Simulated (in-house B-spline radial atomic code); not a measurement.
# K: a fraction of an electron removed from 4s

How does the BLYP energy of K change when part of an electron is removed from 4s?

The numbers are computed with in-house B-spline radial atomic code version 1 (scalar-relativistic (spin-free one-electron X2C) BLYP, spin-polarised, spherical fractional occupations, Fermi nucleus, basis-set limit), except any that are marked as measured or tabulated.

**The experiment to reproduce.**

From NIST Atomic Spectra Database: ionisation energy of K 4.34066 eV.

The results are compared with them further down.

### 1 The atom as given

```
element       : potassium (Z = 19)
charge        : 0
electrons     : 19
configuration : [Ar] 4s1
Hamiltonian   : scalar-relativistic (X2C)
nucleus       : Fermi, rms radius 3.435 fm
```

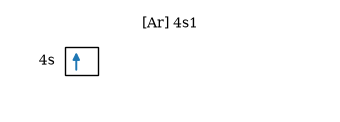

Occupation of the outer shells (arrows by Hund's rule).

Where spins are not typed, each open shell is filled with up spins first.

### 2 The start, at fraction 0

Settings of the run:

```ini
Z = 19
electrons = 19.0
configuration = [Ar] 4s1
hamiltonian = x2c
method = b88,lyp
spin_polarised = True
nucleus = fermi
rms_radius = 3.4349
mass_number = 39
atomic_mass = 38.96370648482
speed_of_light = 137.035999084
```

From the run's result record (rounded, not every field):

```text
{
  "status": "converged",
  "scf [iteration, energy, orbital gradient]": [
    [1, -600.24678846, 0.258],
    [2, -601.251649718, 0.154],
    [3, -602.210812187, 0.0272],
    [4, -602.249563323, 0.00423],
    [5, -602.25005002, 0.00263],
    [6, -602.250393386, 0.000298],
    [7, -602.250396443, 6.4e-05],
    [8, -602.250396619, 7.95e-06],
    [9, -602.250396621, 3.64e-07],
    [10, -602.250396621, 1.75e-08]
  ],
  "energy [hartree]": {"total": -602.250396621, "kinetic": 606.383157803, "nuclear": -1433.69445605, "coulomb": 258.710035442, "xc": -33.6491338185},
  "orbitals [hartree, bohr; first row names the columns]": [
    ["name", "occ", "eps", "<r>", "<r^2>", "<1/r>", "r_max"],
    ["1s up", 1.0, -129.42487, 0.08082, 0.0088003, 18.858, 0.052765],
    ["1s down", 1.0, -129.42425, 0.08082, 0.0088003, 18.858, 0.052765],
    ["2s up", 1.0, -12.974267, 0.38779, 0.17838, 3.8154, 0.31819],
    ["2s down", 1.0, -12.973648, 0.38779, 0.17837, 3.8154, 0.31819],
    ["2p up", 3.0, -10.289491, 0.35061, 0.1525, 3.7024, 0.26237],
    ["2p down", 3.0, -10.288884, 0.3506, 0.15249, 3.7025, 0.26238],
    ["3s up", 1.0, -1.2867631, 1.2686, 1.8672, 1.1034, 1.0751],
    ["3s down", 1.0, -1.2850194, 1.2682, 1.8654, 1.1035, 1.0754],
    ["3p up", 3.0, -0.68136388, 1.4394, 2.4725, 0.95563, 1.1527],
    ["3p down", 3.0, -0.67928154, 1.4368, 2.461, 0.95666, 1.1529],
    ["4s up", 1.0, -0.088693674, 4.8563, 27.264, 0.26414, 4.0143]
  ],
  "sum_r [bohr^k]": {"-1": 75.77023, "1": 19.06243, "2": 47.08603}
}
```

It took 0.12 s on 1 thread, shared host.

### 3 0.09 electron removed from 4s

Changes to the settings of step 2:

```diff
@@ -1,4 +1,4 @@
 Z = 19
-electrons = 19.0
-configuration = [Ar] 4s1
+electrons = 18.91
+configuration = [Ar] 4s0.91
 hamiltonian = x2c
```

Result record:

```text
{
  "status": "converged",
  "scf [iteration, energy, orbital gradient]": [
    [1, -600.048766263, 0.258],
    [2, -601.176234484, 0.168],
    [3, -602.196118838, 0.031],
    [4, -602.240778011, 0.00425],
    [5, -602.2413919, 0.00306],
    [6, -602.24182913, 0.000252],
    [7, -602.24183079, 7.87e-05],
    [8, -602.241831037, 7.42e-06],
    [9, -602.241831037, 2.85e-07],
    [10, -602.241831037, 1.61e-08]
  ],
  "energy [hartree]": {"total": -602.241831037, "kinetic": 606.37445283, "nuclear": -1433.34546586, "coulomb": 258.368366511, "xc": -33.6391845143},
  "orbitals [hartree, bohr; first row names the columns]": [
    ["name", "occ", "eps", "<r>"],
    ["1s up", 1.0, -129.44309, 0.08082],
    ["1s down", 1.0, -129.4425, 0.08082],
    ["2s up", 1.0, -12.992455, 0.38779],
    ["2s down", 1.0, -12.991868, 0.38779],
    ["2p up", 3.0, -10.30768, 0.35061],
    ["2p down", 3.0, -10.307104, 0.3506],
    ["3s up", 1.0, -1.3048092, 1.2685],
    ["3s down", 1.0, -1.3031434, 1.2681],
    ["3p up", 3.0, -0.69933758, 1.4388],
    ["3p down", 3.0, -0.697334, 1.4364],
    ["4s up", 0.91, -0.10169419, 4.777]
  ],
  "sum_r [bohr^k]": {"-1": 75.75186, "1": 18.55025, "2": 43.76143},
  "energy_minus_base [hartree]": 0.00856558351
}
```

Run time: 0.13 s. Hardware: 1 thread, shared host.

energy_minus_base is the energy less that of the reference run.

### 4 0.18 electron removed from 4s

Changes to the settings of step 3:

```diff
@@ -1,4 +1,4 @@
 Z = 19
-electrons = 18.91
-configuration = [Ar] 4s0.91
+electrons = 18.82
+configuration = [Ar] 4s0.82
 hamiltonian = x2c
```

Result record:

```text
{
  "status": "converged",
  "scf [iteration, energy, orbital gradient]": [
    [1, -599.839323333, 0.259],
    [2, -601.099656457, 0.175],
    [3, -602.179867735, 0.0335],
    [4, -602.230784478, 0.00479],
    [5, -602.231536999, 0.00348],
    [6, -602.232083245, 0.00026],
    [7, -602.232084337, 8.84e-05],
    [8, -602.232084624, 6.41e-06],
    [9, -602.232084625, 2.33e-07],
    [10, -602.232084625, 1.42e-08]
  ],
  "energy [hartree]": {"total": -602.232084625, "kinetic": 606.364549544, "nuclear": -1432.98475557, "coulomb": 258.01714049, "xc": -33.6290190922},
  "orbitals [hartree, bohr; first row names the columns]": [
    ["name", "occ", "eps", "<r>"],
    ["1s up", 1.0, -129.4619, 0.08082],
    ["1s down", 1.0, -129.46135, 0.08082],
    ["2s up", 1.0, -13.011234, 0.38779],
    ["2s down", 1.0, -13.010683, 0.38779],
    ["2p up", 3.0, -10.326459, 0.35061],
    ["2p down", 3.0, -10.32592, 0.3506],
    ["3s up", 1.0, -1.3234252, 1.2684],
    ["3s down", 1.0, -1.321849, 1.268],
    ["3p up", 3.0, -0.71786904, 1.4383],
    ["3p down", 3.0, -0.7159592, 1.4359],
    ["4s up", 0.82, -0.1149294, 4.7019]
  ],
  "sum_r [bohr^k]": {"-1": 75.73287, "1": 18.05538, "2": 40.66367},
  "energy_minus_base [hartree]": 0.0183119959
}
```

It took 0.13 s on 1 thread, shared host.

### 5 0.37 electron removed from 4s

Changes to the settings of step 4:

```diff
@@ -1,4 +1,4 @@
 Z = 19
-electrons = 18.82
-configuration = [Ar] 4s0.82
+electrons = 18.63
+configuration = [Ar] 4s0.63
 hamiltonian = x2c
```

Result record:

```text
{
  "status": "converged",
  "scf [iteration, energy, orbital gradient]": [
    [1, -599.394638997, 0.26],
    [2, -600.947240227, 0.186],
    [3, -602.141671831, 0.0387],
    [4, -602.205689391, 0.0059],
    [5, -602.206732503, 0.00436],
    [6, -602.207543296, 0.000283],
    [7, -602.207545167, 8.71e-05],
    [8, -602.207545405, 3.7e-06],
    [9, -602.207545405, 1.5e-07]
  ],
  "energy [hartree]": {"total": -602.207545405, "kinetic": 606.33960573, "nuclear": -1432.18667756, "coulomb": 257.246532582, "xc": -33.607006158},
  "orbitals [hartree, bohr; first row names the columns]": [
    ["name", "occ", "eps", "<r>"],
    ["1s up", 1.0, -129.50347, 0.08082],
    ["1s down", 1.0, -129.50301, 0.08082],
    ["2s up", 1.0, -13.052716, 0.38779],
    ["2s down", 1.0, -13.052256, 0.38779],
    ["2p up", 3.0, -10.367944, 0.35061],
    ["2p down", 3.0, -10.367495, 0.3506],
    ["3s up", 1.0, -1.3644897, 1.2681],
    ["3s down", 1.0, -1.3631452, 1.2677],
    ["3p up", 3.0, -0.7587111, 1.4368],
    ["3p down", 3.0, -0.75705477, 1.4348],
    ["4s up", 0.63, -0.14350642, 4.5543]
  ],
  "sum_r [bohr^k]": {"-1": 75.69085, "1": 17.06071, "2": 34.7521},
  "energy_minus_base [hartree]": 0.0428512158
}
```

Wall time 0.12 s (1 thread, shared host).

### 6 0.49 electron removed from 4s

Changes to the settings of step 5:

```diff
@@ -1,4 +1,4 @@
 Z = 19
-electrons = 18.63
-configuration = [Ar] 4s0.63
+electrons = 18.51
+configuration = [Ar] 4s0.51
 hamiltonian = x2c
```

Result record:

```text
{
  "status": "converged",
  "scf [iteration, energy, orbital gradient]": [
    [1, -599.134167794, 0.26],
    [2, -600.863863853, 0.192],
    [3, -602.115637987, 0.0415],
    [4, -602.187033669, 0.00652],
    [5, -602.188235356, 0.00488],
    [6, -602.18922036, 0.000298],
    [7, -602.189223389, 7.74e-05],
    [8, -602.189223561, 2.52e-06],
    [9, -602.189223562, 1.35e-07]
  ],
  "energy [hartree]": {"total": -602.189223562, "kinetic": 606.320972988, "nuclear": -1431.6582972, "coulomb": 256.740935097, "xc": -33.5928344465},
  "orbitals [hartree, bohr; first row names the columns]": [
    ["name", "occ", "eps", "<r>"],
    ["1s up", 1.0, -129.53095, 0.08082],
    ["1s down", 1.0, -129.53056, 0.08082],
    ["2s up", 1.0, -13.080131, 0.38779],
    ["2s down", 1.0, -13.079739, 0.38779],
    ["2p up", 3.0, -10.395361, 0.35061],
    ["2p down", 3.0, -10.394979, 0.3506],
    ["3s up", 1.0, -1.3915891, 1.2679],
    ["3s down", 1.0, -1.3904241, 1.2675],
    ["3p up", 3.0, -0.78563584, 1.4357],
    ["3p down", 3.0, -0.7841843, 1.434],
    ["4s up", 0.51, -0.16189176, 4.467]
  ],
  "sum_r [bohr^k]": {"-1": 75.66304, "1": 16.46335, "2": 31.38935},
  "energy_minus_base [hartree]": 0.0611730591
}
```

It took 0.12 s on 1 thread, shared host.

### 7 0.5 electron removed from 4s

Changes to the settings of step 6:

```diff
@@ -1,4 +1,4 @@
 Z = 19
-electrons = 18.51
-configuration = [Ar] 4s0.51
+electrons = 18.5
+configuration = [Ar] 4s0.5
 hamiltonian = x2c
```

Result record:

```text
{
  "status": "converged",
  "scf [iteration, energy, orbital gradient]": [
    [1, -599.113930625, 0.26],
    [2, -600.857557644, 0.192],
    [3, -602.113428611, 0.0417],
    [4, -602.185381202, 0.00656],
    [5, -602.186594525, 0.00492],
    [6, -602.187593586, 0.000299],
    [7, -602.187596715, 7.64e-05],
    [8, -602.187596883, 2.49e-06],
    [9, -602.187596883, 1.36e-07]
  ],
  "energy [hartree]": {"total": -602.187596883, "kinetic": 606.319317413, "nuclear": -1431.61344298, "coulomb": 256.698175952, "xc": -33.5916472701},
  "orbitals [hartree, bohr; first row names the columns]": [
    ["name", "occ", "eps", "<r>"],
    ["1s up", 1.0, -129.53328, 0.08082],
    ["1s down", 1.0, -129.5329, 0.08082],
    ["2s up", 1.0, -13.082457, 0.38779],
    ["2s down", 1.0, -13.082071, 0.38779],
    ["2p up", 3.0, -10.397687, 0.35061],
    ["2p down", 3.0, -10.397311, 0.3506],
    ["3s up", 1.0, -1.3938864, 1.2679],
    ["3s down", 1.0, -1.3927377, 1.2675],
    ["3p up", 3.0, -0.7879173, 1.4356],
    ["3p down", 3.0, -0.78648458, 1.4339],
    ["4s up", 0.5, -0.16343236, 4.4598]
  ],
  "sum_r [bohr^k]": {"-1": 75.66068, "1": 16.41455, "2": 31.12054},
  "energy_minus_base [hartree]": 0.0627997378
}
```

It took 0.12 s on 1 thread, shared host.

### 8 0.61 electron removed from 4s

Changes to the settings of step 7:

```diff
@@ -1,4 +1,4 @@
 Z = 19
-electrons = 18.5
-configuration = [Ar] 4s0.5
+electrons = 18.39
+configuration = [Ar] 4s0.39
 hamiltonian = x2c
```

Result record:

```text
{
  "status": "converged",
  "scf [iteration, energy, orbital gradient]": [
    [1, -598.902595015, 0.26],
    [2, -600.793070518, 0.196],
    [3, -602.088594067, 0.0439],
    [4, -602.166199906, 0.00705],
    [5, -602.167531198, 0.00534],
    [6, -602.168680609, 0.000335],
    [7, -602.168684803, 6.61e-05],
    [8, -602.168684922, 2.08e-06],
    [9, -602.168684922, 1.33e-07]
  ],
  "energy [hartree]": {"total": -602.168684922, "kinetic": 606.300050546, "nuclear": -1431.1118777, "coulomb": 256.221692803, "xc": -33.5785505718},
  "orbitals [hartree, bohr; first row names the columns]": [
    ["name", "occ", "eps", "<r>"],
    ["1s up", 1.0, -129.55933, 0.08082],
    ["1s down", 1.0, -129.55902, 0.08082],
    ["2s up", 1.0, -13.108445, 0.38779],
    ["2s down", 1.0, -13.108129, 0.38779],
    ["2p up", 3.0, -10.423677, 0.3506],
    ["2p down", 3.0, -10.42337, 0.3506],
    ["3s up", 1.0, -1.4195433, 1.2676],
    ["3s down", 1.0, -1.4185872, 1.2673],
    ["3p up", 3.0, -0.8133852, 1.4344],
    ["3p down", 3.0, -0.81217926, 1.433],
    ["4s up", 0.39, -0.18043642, 4.3823]
  ],
  "sum_r [bohr^k]": {"-1": 75.63427, "1": 15.88718, "2": 28.27024},
  "energy_minus_base [hartree]": 0.0817116986
}
```

Run time: 0.12 s. Hardware: 1 thread, shared host.

### 9 0.69 electron removed from 4s

Changes to the settings of step 8:

```diff
@@ -1,4 +1,4 @@
 Z = 19
-electrons = 18.39
-configuration = [Ar] 4s0.39
+electrons = 18.31
+configuration = [Ar] 4s0.31
 hamiltonian = x2c
```

Result record:

```text
{
  "status": "converged",
  "scf [iteration, energy, orbital gradient]": [
    [1, -598.76704406, 0.261],
    [2, -600.752979809, 0.198],
    [3, -602.070093217, 0.0452],
    [4, -602.151098754, 0.0075],
    [5, -602.152500779, 0.0056],
    [6, -602.153749089, 0.000359],
    [7, -602.153753928, 5.93e-05],
    [8, -602.153754022, 1.74e-06],
    [9, -602.153754022, 1.15e-07]
  ],
  "energy [hartree]": {"total": -602.153754022, "kinetic": 606.284806871, "nuclear": -1430.73781099, "coulomb": 255.868255808, "xc": -33.5690057087},
  "orbitals [hartree, bohr; first row names the columns]": [
    ["name", "occ", "eps", "<r>"],
    ["1s up", 1.0, -129.57874, 0.08082],
    ["1s down", 1.0, -129.57849, 0.08082],
    ["2s up", 1.0, -13.127806, 0.38779],
    ["2s down", 1.0, -13.127546, 0.38779],
    ["2p up", 3.0, -10.443039, 0.3506],
    ["2p down", 3.0, -10.442787, 0.3506],
    ["3s up", 1.0, -1.4386405, 1.2674],
    ["3s down", 1.0, -1.437842, 1.2671],
    ["3p up", 3.0, -0.83232705, 1.4335],
    ["3p down", 3.0, -0.83131098, 1.4323],
    ["4s up", 0.31, -0.19283704, 4.3264]
  ],
  "sum_r [bohr^k]": {"-1": 75.61458, "1": 15.51402, "2": 26.3127},
  "energy_minus_base [hartree]": 0.0966425986
}
```

It took 0.12 s on 1 thread, shared host.

### 10 0.81 electron removed from 4s

Changes to the settings of step 9:

```diff
@@ -1,4 +1,4 @@
 Z = 19
-electrons = 18.31
-configuration = [Ar] 4s0.31
+electrons = 18.19
+configuration = [Ar] 4s0.19
 hamiltonian = x2c
```

Result record:

```text
{
  "status": "converged",
  "scf [iteration, energy, orbital gradient]": [
    [1, -598.59184159, 0.261],
    [2, -600.702435888, 0.201],
    [3, -602.041621015, 0.0467],
    [4, -602.126627881, 0.00814],
    [5, -602.128117611, 0.00594],
    [6, -602.129493621, 0.000393],
    [7, -602.129499122, 5.1e-05],
    [8, -602.129499193, 1.28e-06],
    [9, -602.129499193, 8.17e-08]
  ],
  "energy [hartree]": {"total": -602.129499193, "kinetic": 606.259950433, "nuclear": -1430.16215874, "coulomb": 255.327423327, "xc": -33.5547142109},
  "orbitals [hartree, bohr; first row names the columns]": [
    ["name", "occ", "eps", "<r>"],
    ["1s up", 1.0, -129.60858, 0.08082],
    ["1s down", 1.0, -129.60842, 0.08082],
    ["2s up", 1.0, -13.157566, 0.38779],
    ["2s down", 1.0, -13.157399, 0.38779],
    ["2p up", 3.0, -10.472802, 0.3506],
    ["2p down", 3.0, -10.47264, 0.3506],
    ["3s up", 1.0, -1.4679685, 1.267],
    ["3s down", 1.0, -1.4674386, 1.2668],
    ["3p up", 3.0, -0.86138977, 1.4319],
    ["3p down", 3.0, -0.86070511, 1.4312],
    ["4s up", 0.19, -0.21138695, 4.2408]
  ],
  "sum_r [bohr^k]": {"-1": 75.58427, "1": 14.96987, "2": 23.54485},
  "energy_minus_base [hartree]": 0.120897427
}
```

Wall time 0.13 s (1 thread, shared host).

### 11 0.95 electron removed from 4s

Changes to the settings of step 10:

```diff
@@ -1,4 +1,4 @@
 Z = 19
-electrons = 18.19
-configuration = [Ar] 4s0.19
+electrons = 18.05
+configuration = [Ar] 4s0.05
 hamiltonian = x2c
```

Result record:

```text
{
  "status": "converged",
  "scf [iteration, energy, orbital gradient]": [
    [1, -598.430892422, 0.261],
    [2, -600.656824807, 0.204],
    [3, -602.007402255, 0.048],
    [4, -602.095358346, 0.00879],
    [5, -602.096924194, 0.00622],
    [6, -602.098409539, 0.000409],
    [7, -602.098415257, 4.52e-05],
    [8, -602.098415317, 9.62e-07],
    [9, -602.098415317, 6.2e-08]
  ],
  "energy [hartree]": {"total": -602.098415317, "kinetic": 606.227776014, "nuclear": -1429.46782638, "coulomb": 254.679807986, "xc": -33.5381729341},
  "orbitals [hartree, bohr; first row names the columns]": [
    ["name", "occ", "eps", "<r>"],
    ["1s up", 1.0, -129.64452, 0.08082],
    ["1s down", 1.0, -129.64448, 0.08082],
    ["2s up", 1.0, -13.193409, 0.38779],
    ["2s down", 1.0, -13.193362, 0.38778],
    ["2p up", 3.0, -10.508646, 0.3506],
    ["2p down", 3.0, -10.508601, 0.3506],
    ["3s up", 1.0, -1.5032487, 1.2665],
    ["3s down", 1.0, -1.5030932, 1.2665],
    ["3p up", 3.0, -0.89630012, 1.4299],
    ["3p down", 3.0, -0.89609372, 1.4297],
    ["4s up", 0.05, -0.23242469, 4.126]
  ],
  "sum_r [bohr^k]": {"-1": 75.54771, "1": 14.35867, "2": 20.56342},
  "energy_minus_base [hartree]": 0.151981303
}
```

Run time: 0.12 s. Hardware: 1 thread, shared host.

### 12 1 electron removed from 4s

Changes to the settings of step 11:

```diff
@@ -1,4 +1,4 @@
 Z = 19
-electrons = 18.05
-configuration = [Ar] 4s0.05
+electrons = 18.0
+configuration = [Ne] 3s2 3p6
 hamiltonian = x2c
```

Result record:

```text
{
  "status": "converged",
  "scf [iteration, energy, orbital gradient]": [
    [1, -598.384843009, 0.262],
    [2, -600.643745473, 0.205],
    [3, -601.994973114, 0.0482],
    [4, -602.083515511, 0.009],
    [5, -602.085109883, 0.0063],
    [6, -602.086624513, 0.00041],
    [7, -602.086630188, 4.4e-05],
    [8, -602.086630248, 9e-07],
    [9, -602.086630248, 6.16e-08]
  ],
  "energy [hartree]": {"total": -602.086630248, "kinetic": 606.215396286, "nuclear": -1429.21326378, "coulomb": 254.443580421, "xc": -33.5323431742},
  "orbitals [hartree, bohr; up spins, the down spins are equal]": [
    ["name", "occ", "eps", "<r>"],
    ["1s up", 1.0, -129.65768, 0.08082],
    ["2s up", 1.0, -13.206534, 0.38778],
    ["2p up", 3.0, -10.521772, 0.3506],
    ["3s up", 1.0, -1.516162, 1.2663],
    ["3p up", 3.0, -0.90905883, 1.429]
  ],
  "sum_r [bohr^k]": {"-1": 75.53431, "1": 14.14748, "2": 19.57165},
  "energy_minus_base [hartree]": 0.163766373
}
```

It took 0.11 s on 1 thread, shared host.

### 13 The energy along the path

| fraction | energy change (eV) | less the straight line (eV) | level 4s up (eV) | sum of <r²> (bohr²) |
| --- | --- | --- | --- | --- |
| 0 | 0.0000 | 0.0000 | -2.413 | 47.086 |
| 0.09 | 0.2331 | -0.1680 | -2.767 | 43.761 |
| 0.18 | 0.4983 | -0.3038 | -3.127 | 40.664 |
| 0.37 | 1.1660 | -0.4828 | -3.905 | 34.752 |
| 0.49 | 1.6646 | -0.5190 | -4.405 | 31.389 |
| 0.5 | 1.7089 | -0.5193 | -4.447 | 31.121 |
| 0.61 | 2.2235 | -0.4949 | -4.910 | 28.270 |
| 0.69 | 2.6298 | -0.4451 | -5.247 | 26.313 |
| 0.81 | 3.2898 | -0.3198 | -5.752 | 23.545 |
| 0.95 | 4.1356 | -0.0979 | -6.325 | 20.563 |
| 1 | 4.4563 | 0.0000 | empty | 19.572 |

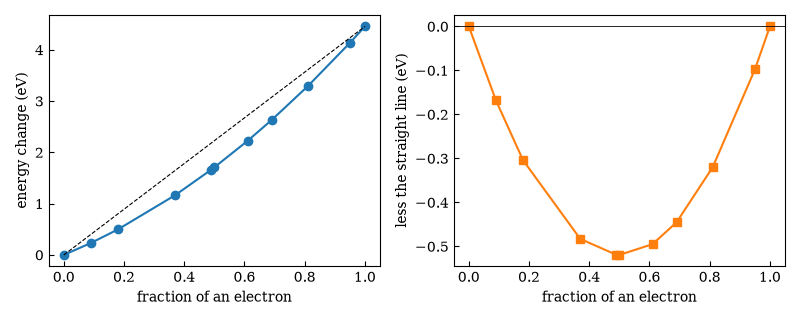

Energy against the fraction, with the straight line between the ends (left), and the difference from it (right).

What this shows: From fraction 0 to 1 the energy changes by 4.456 eV. It sags under the straight line by up to 0.52 eV (at 0.5); exact theory is straight between whole electron numbers, so this convex bend is an error (delocalisation) that favours fractional charges. Slater's transition state, the slope from the orbital energy at fraction 0.5 (Janak's theorem), gives 4.447 eV for the whole step. The tabulated ionisation energy is 4.34066 ± 9e-08 eV (measured; NIST Atomic Spectra Database), so the whole step is off by +0.12 eV, and minus the highest level at fraction 0 (2.413 eV) by -1.93 eV.
